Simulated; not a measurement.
# Phonon branches of HgSe

HgSe, cubic, space group F4̄3m (No. 216), a = 6.063 Å. Frequencies computed with LDA by density-functional perturbation theory on 4 × 4 × 4 wavevectors (a plane-wave cutoff of 420 eV and 12 × 12 × 12 k-points), at the computed lattice constants. Acoustic and optical branches have colours of their own. The density of states is smoothed a little.

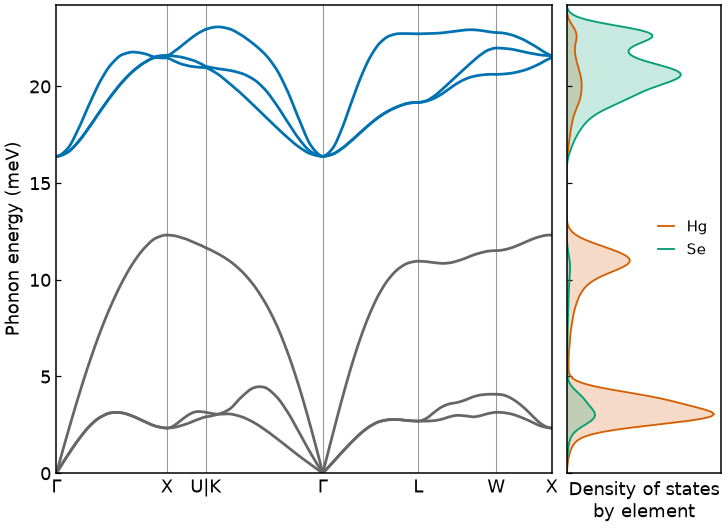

## Read from the plot

1. How many atoms does the primitive cell hold, judging by the number of branches?
2. What is the highest frequency on the path, in meV and in cm⁻¹?
3. Which of the acoustic branches coincide along a line from Γ?
4. What is the widest gap in the spectrum on these lines?

## Answers

1. Two: there are 6 branches, three for each atom.
2. 23.1 meV, which is 186 cm⁻¹.
3. Along Γ–X, for example, the two lowest branches coincide: they are the transverse acoustic pair, which reaches 2.3 meV at X.
4. It runs from 12.3 to 16.4 meV, with three branches below it.

Hg has most of the kinetic energy under the gap (about 85 %), Se over it (about 85 %).

Cost of the run (DFPT phonons, LDA, HgSe, 2 atoms, k-mesh 12×12×12, cutoff 420 eV, q-mesh 4×4×4): 7.6 min of wall time on 4 threads of Arm Neoverse V1, shared host.
